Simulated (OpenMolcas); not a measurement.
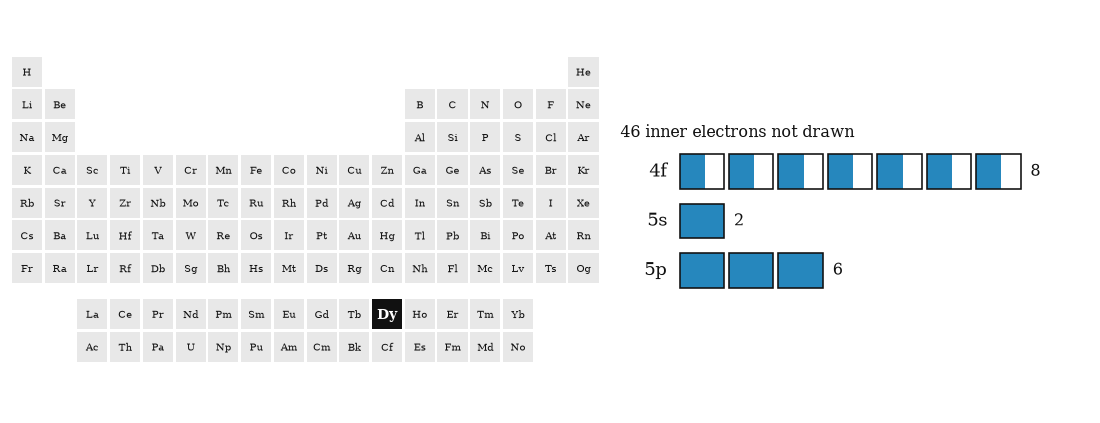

Left, the place of dysprosium in the periodic table; right, the outer shells of the leading configuration of the lowest level: a box for each of the 2l + 1 orbitals, shaded by the share of the shell that is filled, with the electron count at the right.

## Multiconfigurational calculation for Dy⁴⁺ (part 1 of 2)

Dy⁴⁺. Computed at this level: state-averaged CASSCF, active space 8 electrons in the shell 4f, basis ANO-RCC-VDZP, DKH2 scalar Hamiltonian, spin-orbit coupling by RASSI with atomic mean-field integrals (OpenMolcas).

Summary:

```tsv
quantity	value
outcome	converged
lowest level	4f⁸ ⁷F₆
first excited level	4f⁸ ⁷F₅, 2,592 cm⁻¹
energy of the lowest spin-free term	−12143.67168 hartree
energy of the lowest spin-orbit level	−12143.69382 hartree
largest spread among components of a term	0.0 cm⁻¹
hardware	1 thread of Arm Neoverse V1, 24 GiB of memory available, shared host
wall time	3.9 min
```

Remarks:

Without dynamic correlation the splittings between terms come out too large, often by 20 to 50 %. To bear in mind: small basis contracted for the neutral atom, rough for a high charge; only configurations of the active space are included.

Input file:
```
&GATEWAY
Coord
1

Dy 0.0 0.0 0.0
Basis=ANO-RCC-VDZP
Group=XYZ
NoMove
AngMom=0.0 0.0 0.0
AMFI
&SEWARD
&RASSCF
FileOrb=start.orb
Symmetry=1
Spin=7
nActEl=8 0 0
Inactive=15 12
Ras2=0 7
CIRoot=7 7 1
SDav=7
CIMx=300
Iter=120 100
PrWF=0.3
OrbListing=Nothing
MaxOrb=0
Atom
>>> COPY $Project.JobIph JOB001
&RASSCF
FileOrb=start.orb
Symmetry=1
Spin=5
nActEl=8 0 0
Inactive=15 12
Ras2=0 7
CIRoot=140 140 1
SDav=140
CIMx=300
Iter=120 100
PrWF=0.3
OrbListing=Nothing
MaxOrb=0
Atom
>>> COPY $Project.JobIph JOB002
&RASSCF
FileOrb=start.orb
Symmetry=1
Spin=3
nActEl=8 0 0
Inactive=15 12
Ras2=0 7
CIRoot=272 272 1
SDav=588
CIMx=300
Iter=120 100
PrWF=0.3
OrbListing=Nothing
MaxOrb=0
Atom
CIOnly
>>> COPY $Project.JobIph JOB003
&RASSCF
FileOrb=start.orb
Symmetry=1
Spin=1
nActEl=8 0 0
Inactive=15 12
Ras2=0 7
CIRoot=272 272 1
SDav=490
CIMx=300
Iter=120 100
PrWF=0.3
OrbListing=Nothing
MaxOrb=0
Atom
CIOnly
>>> COPY $Project.JobIph JOB004
&RASSI
NrOfJobIphs=4 7 105 141 47
1 2 3 4 5 6 7
1 2 3 4 5 6 7 8 9 10 11 12 13 14 15 16 17 18 19 20 21 22 23 24 25 26 27
28 29 30 31 32 33 34 35 36 37 38 39 40 41 42 43 44 45 46 47 48 49 50 51
52 53 54 55 56 57 58 59 60 61 62 63 64 65 66 67 68 69 70 71 72 73 74 75
76 77 78 79 80 81 82 83 84 85 86 87 88 89 90 91 92 93 94 95 96 97 98 99
100 101 102 103 104 105
1 2 3 4 5 6 7 8 9 10 11 12 13 14 15 16 17 18 19 20 21 22 23 24 25 26 27
28 29 30 31 32 33 34 35 36 37 38 39 40 41 42 43 44 45 46 47 48 49 50 51
52 53 54 55 56 57 58 59 60 61 62 63 64 65 66 67 68 69 70 71 72 73 74 75
76 77 78 79 80 81 82 83 84 85 86 87 88 89 90 91 92 93 94 95 96 97 98 99
100 101 102 103 104 105 106 107 108 109 110 111 112 113 114 115 116 117
118 119 120 121 122 123 124 125 126 127 128 129 130 131 132 133 134 135
136 137 138 139 140 141
1 2 3 4 5 6 7 8 9 10 11 12 13 14 15 16 17 18 19 20 21 22 23 24 25 26 27
28 29 30 31 32 33 34 35 36 37 38 39 40 41 42 43 44 45 46 47
IphNames
JOB001
JOB002
JOB003
JOB004
EJob
SpinOrbit
DIPRint=1.0
SOCoupling=1000.0
Subsets=2
Property=9
'ANGMOM' 1 'ANGMOM' 2 'ANGMOM' 3 'MLTPL  1' 1 'MLTPL  1' 2 'MLTPL  1' 3
'AMFI' 1 'AMFI' 2 'AMFI' 3
SOProperty=3
'ANGMOM' 1 'ANGMOM' 2 'ANGMOM' 3
```

The file start.orb holds starting orbitals from an earlier step. A driver script formed the levels outside the program, from RASSI's spin-orbit matrix and the active-space energies, averaged over the components of each term or state.

Run as:
```bash
OMP_NUM_THREADS=1 MOLCAS_MEM=2252 MOLCAS_PROJECT=a pymolcas a.inp > a.log  # once for each step of the input, in one work folder
```

Log (extracts):
```
--- SEWARD ---
Basis set label: DY.ANO-RCC...7S6P4D2F1G.

      Electronic valence basis set:
      ------------------
      Associated Effective Charge  66.000000 au
      Associated Actual Charge     66.000000 au
      Nuclear Model: Point charge

      Shell  nPrim  nBasis  Cartesian Spherical Contaminant
         s      25       7        X
         p      22       6        X
         d      15       4                 X
         f      11       2                 X
         g       4       1                 X
                  Relativistic Douglas-Kroll-Hess integrals:
                    - DKH order of Hamiltonian: 2
                    - DKH order of Properties : 0
                  Atomic mean-field integrals
--- RASSCF ---
Wave function specifications:
      -----------------------------

      Number of closed shell electrons          54
      Number of electrons in active shells       8
      Max number of holes in RAS1 space          0
      Max nr of electrons in RAS3 space          0
      Number of inactive orbitals               27
      Number of active orbitals                  7
      Number of secondary orbitals              34
      Spin quantum number                      3.0
      State symmetry                             1
Orbital specifications:
      -----------------------

      Symmetry species                           1   2
                                                ag  au
      Frozen orbitals                            0   0
      Inactive orbitals                         15  12
      Active orbitals                            0   7
      RAS1 orbitals                              0   0
      RAS2 orbitals                              0   7
      RAS3 orbitals                              0   0
      Secondary orbitals                        21  13
      Deleted orbitals                           0   0
      Number of basis functions                 36  32
      Number of CSFs                             7
      Number of root(s) required                 7
      Iter CI   SX   CI       RASSCF       Energy    max ROT     max BLB   max BLB  Level Ln srch  Step   QN
          iter iter root      energy       change     param      element    value   shift minimum  type update
 Nr of preliminary CI iterations:   1
      Total energies have been shifted. Add               -12000.00 au
        1   1    7    0  -143.01043140    0.00E+00  -1.27E-01*  12  22 2  5.81E-01*  0.00   0.00    SX    NO
        2   1    7    0  -143.54810277   -5.38E-01* -7.78E-02   11  24 1  2.86E-01*  0.00   0.00    SX    NO
        3   1    6    0  -143.59748957   -4.94E-02* -6.18E-02   13  26 2  2.12E-01*  0.00   0.00    SX    NO
        4   1    7    0  -143.62697024   -2.95E-02*  5.10E-02   15  28 2 -1.57E-01*  0.00   0.00    SX    NO
        5   1    6    0  -143.63786728   -1.09E-02* -2.08E-02   15  28 2  1.44E-01*  0.00   0.54    LS   YES
        6   1    5    0  -143.67120005   -3.33E-02* -3.35E-03   19  32 2  1.78E-02*  0.00   1.13    QN   YES
        7   1    5    0  -143.67168070   -4.81E-04*  1.27E-04   10  23 2  1.01E-03*  0.00   0.95    QN   YES
        8   1    4    0  -143.67168200   -1.31E-06*  8.75E-06   10  23 2  5.76E-05   0.00   1.01    QN   YES
        9   1    3    0  -143.67168201   -2.44E-09  -8.72E-07   10  23 2  4.85E-06   0.00   1.11    QN   YES
      Convergence after  9 iterations
       10   1    3    0  -143.67168201   -2.55E-11  -8.72E-07   15  16 1 -1.08E-07   0.00   1.11    QN   YES
      Natural orbitals and occupation numbers for root  1
      sym 2:   1.000000   1.000000   1.000000   1.000000   1.000000   1.000000   2.000000
      Natural orbitals and occupation numbers for root  2
      sym 2:   2.000000   1.000000   1.000000   1.000000   1.000000   1.000000   1.000000
      Natural orbitals and occupation numbers for root  3
      sym 2:   1.000000   1.000000   1.000000   1.000000   1.000000   2.000000   1.000000
::    RASSCF root number  1 Total energy: -12143.67168201
::    RASSCF root number  2 Total energy: -12143.67168201
::    RASSCF root number  3 Total energy: -12143.67168201
::    RASSCF root number  4 Total energy: -12143.67168201
::    RASSCF root number  5 Total energy: -12143.67168201
::    RASSCF root number  6 Total energy: -12143.67168201
::    RASSCF root number  7 Total energy: -12143.67168201
--- RASSCF ---
Wave function specifications:
      -----------------------------

      Number of closed shell electrons          54
      Number of electrons in active shells       8
      Max number of holes in RAS1 space          0
      Max nr of electrons in RAS3 space          0
      Number of inactive orbitals               27
      Number of active orbitals                  7
      Number of secondary orbitals              34
      Spin quantum number                      2.0
      State symmetry                             1
Orbital specifications:
      -----------------------

      Symmetry species                           1   2
                                                ag  au
      Frozen orbitals                            0   0
      Inactive orbitals                         15  12
      Active orbitals                            0   7
      RAS1 orbitals                              0   0
      RAS2 orbitals                              0   7
      RAS3 orbitals                              0   0
      Secondary orbitals                        21  13
      Deleted orbitals                           0   0
      Number of basis functions                 36  32
      Number of CSFs                           140
      Number of root(s) required               140
      Iter CI   SX   CI       RASSCF       Energy    max ROT     max BLB   max BLB  Level Ln srch  Step   QN
          iter iter root      energy       change     param      element    value   shift minimum  type update
 Nr of preliminary CI iterations:   1
      Total energies have been shifted. Add               -12000.00 au
        1   1    2    0  -143.41642863    0.00E+00  -6.91E-03   17  30 2 -2.16E-02*  0.00   0.00    SX    NO
        2   1    6    0  -143.41687417   -4.46E-04* -4.02E-03   13  24 1 -1.29E-02*  0.00   0.00    SX    NO
        3   1    6    0  -143.41694799   -7.38E-05* -3.82E-03   17  30 2 -1.20E-02*  0.00   0.00    SX    NO
        4   1    6    0  -143.41699923   -5.12E-05*  3.35E-03   17  30 2  1.06E-02*  0.00   0.00    SX    NO
        5   1    6    0  -143.41704110   -4.19E-05*  1.56E-03   17  30 2 -9.32E-03*  0.00   0.53    LS   YES
        6   1    4    0  -143.41719126   -1.50E-04*  1.48E-05   17  30 2 -8.57E-05   0.00   1.01    QN   YES
        7   1    3    0  -143.41719127   -1.21E-08* -2.24E-07   15  16 1  1.26E-06   0.00   1.00    QN   YES
        8   1    2    0  -143.41719127    3.64E-12  -2.47E-08   15  17 1 -1.90E-07   0.00   0.10    QN   YES
      Convergence after  8 iterations
        9   1    2    0  -143.41719127   -9.09E-12  -2.47E-08   15  17 1 -6.64E-08   0.00   0.10    QN   YES
      Natural orbitals and occupation numbers for root  1
      sym 2:   1.196058   1.180536   1.050417   1.161547   1.190327   1.170730   1.050385
      Natural orbitals and occupation numbers for root  2
      sym 2:   1.222554   1.222134   1.074999   1.118215   1.094916   1.086648   1.180536
      Natural orbitals and occupation numbers for root  3
      sym 2:   1.073889   1.220748   1.180536   1.110322   1.218892   1.125947   1.069666
::    RASSCF root number  1 Total energy: -12143.54495519
::    RASSCF root number  2 Total energy: -12143.54495519
::    RASSCF root number  3 Total energy: -12143.54495519
::    RASSCF root number  4 Total energy: -12143.54495519
::    RASSCF root number  5 Total energy: -12143.54495519
::    RASSCF root number  6 Total energy: -12143.52698722
::    RASSCF root number  7 Total energy: -12143.52698722
::    RASSCF root number  8 Total energy: -12143.52698722
::    RASSCF root number  9 Total energy: -12143.52698722
::    RASSCF root number 10 Total energy: -12143.52698722
::    RASSCF root number 11 Total energy: -12143.52698722
::    RASSCF root number 12 Total energy: -12143.52698722
::    RASSCF root number 13 Total energy: -12143.52698722
::    RASSCF root number 14 Total energy: -12143.52698722
::    RASSCF root number 15 Total energy: -12143.52698722
::    RASSCF root number 16 Total energy: -12143.52698722
::    RASSCF root number 17 Total energy: -12143.52698722
::    RASSCF root number 18 Total energy: -12143.52698722
::    RASSCF root number 19 Total energy: -12143.52698722
::    RASSCF root number 20 Total energy: -12143.52698722
::    RASSCF root number 21 Total energy: -12143.52698722
::    RASSCF root number 22 Total energy: -12143.52698722
::    RASSCF root number 23 Total energy: -12143.52034704
::    RASSCF root number 24 Total energy: -12143.52034704
::    RASSCF root number 25 Total energy: -12143.52034704
::    RASSCF root number 26 Total energy: -12143.52034704
::    RASSCF root number 27 Total energy: -12143.52034704
::    RASSCF root number 28 Total energy: -12143.52034704
::    RASSCF root number 29 Total energy: -12143.52034704
::    RASSCF root number 30 Total energy: -12143.52034704
--- RASSCF ---
Wave function specifications:
      -----------------------------

      Number of closed shell electrons          54
      Number of electrons in active shells       8
      Max number of holes in RAS1 space          0
      Max nr of electrons in RAS3 space          0
      Number of inactive orbitals               27
      Number of active orbitals                  7
      Number of secondary orbitals              34
      Spin quantum number                      1.0
      State symmetry                             1
Orbital specifications:
      -----------------------

      Symmetry species                           1   2
                                                ag  au
      Frozen orbitals                            0   0
      Inactive orbitals                         15  12
      Active orbitals                            0   7
      RAS1 orbitals                              0   0
      RAS2 orbitals                              0   7
      RAS3 orbitals                              0   0
      Secondary orbitals                        21  13
      Deleted orbitals                           0   0
      Number of basis functions                 36  32
      Number of CSFs                           588
      Number of root(s) required               272
      Iter CI   SX   CI       RASSCF       Energy    max ROT     max BLB   max BLB  Level Ln srch  Step   QN
          iter iter root      energy       change     param      element    value   shift minimum  type update
 Nr of preliminary CI iterations:   1
        1   1    0    0-12143.38307972    0.00E+00   0.00E+00   17  30 2 -3.47E-03*  0.00   0.00    SX    NO
      Natural orbitals and occupation numbers for root  1
      sym 2:   1.136873   1.147644   1.136873   1.142857   1.142857   1.146448   1.146448
      Natural orbitals and occupation numbers for root  2
      sym 2:   1.146448   1.136873   1.146448   1.142857   1.142857   1.147644   1.136873
      Natural orbitals and occupation numbers for root  3
      sym 2:   1.146448   1.136873   1.146448   1.142857   1.142857   1.136873   1.147644
::    RASSCF root number  1 Total energy: -12143.43863752
::    RASSCF root number  2 Total energy: -12143.43863752
::    RASSCF root number  3 Total energy: -12143.43863752
::    RASSCF root number  4 Total energy: -12143.43261849
::    RASSCF root number  5 Total energy: -12143.43261849
::    RASSCF root number  6 Total energy: -12143.43261849
::    RASSCF root number  7 Total energy: -12143.43261849
::    RASSCF root number  8 Total energy: -12143.43261849
::    RASSCF root number  9 Total energy: -12143.43261849
::    RASSCF root number 10 Total energy: -12143.43261849
::    RASSCF root number 11 Total energy: -12143.43261849
::    RASSCF root number 12 Total energy: -12143.43261849
::    RASSCF root number 13 Total energy: -12143.43261849
::    RASSCF root number 14 Total energy: -12143.43261849
::    RASSCF root number 15 Total energy: -12143.43261849
::    RASSCF root number 16 Total energy: -12143.43261849
::    RASSCF root number 17 Total energy: -12143.43261849
::    RASSCF root number 18 Total energy: -12143.43261849
::    RASSCF root number 19 Total energy: -12143.43261849
::    RASSCF root number 20 Total energy: -12143.43261849
::    RASSCF root number 21 Total energy: -12143.43261849
::    RASSCF root number 22 Total energy: -12143.43261849
::    RASSCF root number 23 Total energy: -12143.43261849
::    RASSCF root number 24 Total energy: -12143.43261849
::    RASSCF root number 25 Total energy: -12143.43261849
::    RASSCF root number 26 Total energy: -12143.43261849
::    RASSCF root number 27 Total energy: -12143.42763141
::    RASSCF root number 28 Total energy: -12143.42763141
::    RASSCF root number 29 Total energy: -12143.42763141
::    RASSCF root number 30 Total energy: -12143.42763141
```

(Continued in part 2.)
